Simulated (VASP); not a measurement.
# Infrared lines of AlAs

AlAs (space group F4̄3m, No. 216); a = 5.682 Å. Zone-centre modes computed with PBEsol in VASP (10 × 10 × 10 k-points), at the computed lattice constants. Each line is drawn with a width of 8 cm⁻¹, chosen for the plot; the lines are those of transverse modes, and the longitudinal ones of polar modes lie higher.

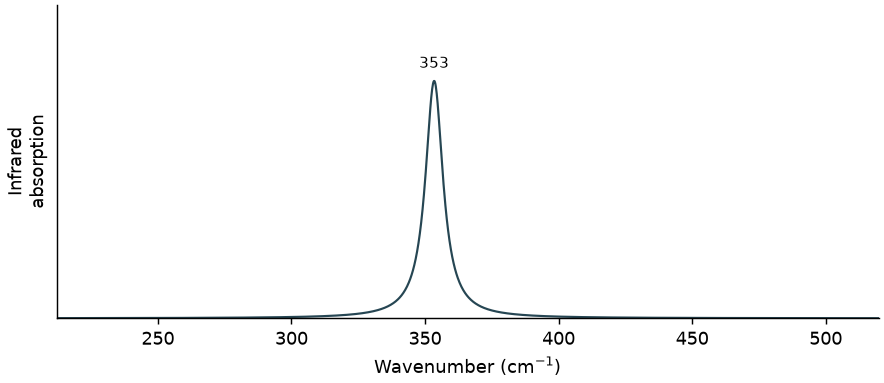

With two atoms in the primitive cell there are 3 optical modes. The two transverse ones lie at 353.4 cm⁻¹; the longitudinal one is lifted by its electric field.

Run time: 3.2 min on 2 MPI ranks of Intel Xeon Platinum 8259CL at 2.50GHz (Skylake/Cascade Lake), shared host (VASP, DFPT phonons and dielectric response, PBEsol, AlAs, 2 atoms, k-mesh 10×10×10, cutoff 450 eV).
